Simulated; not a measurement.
# The crystal structure of Cs₂HfI₆

Cs₂HfI₆ (space group Fm3̄m, No. 225), a = 11.524 Å. The picture shows the structure after relaxing cell and atoms with PBEsol.

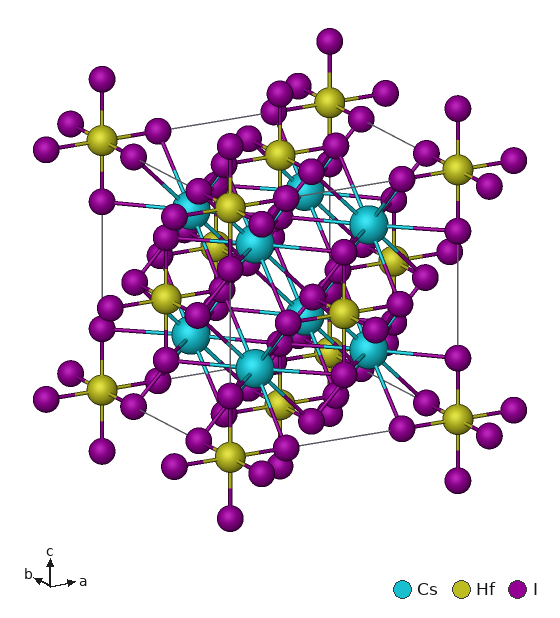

Atoms beyond the cell are drawn where they complete the neighbours of those inside.

Each Cs has twelve I neighbours, 4.07 Å away, at the corners of a cuboctahedron. Each Hf has six I neighbours, 2.83 Å away, at the corners of a regular octahedron. The CsI₁₂ cuboctahedra share faces and corners with one another. No two HfI₆ octahedra have an atom in common. Each I is bound to four Cs and one Hf. The bonds link all atoms into one three-dimensional net.

The conventional cell holds 4 formula units in 1530.3 Å³, which makes a density of 5.23 g/cm³. Whether Cs₂HfI₆ takes this structure at room conditions isn't tested here.

Measured cost: 100 s on 1 thread of Arm Neoverse V1, shared host (cell relaxation, PBEsol, Cs2HfI6, 9 atoms, k-mesh 4×4×4, cutoff 420 eV).
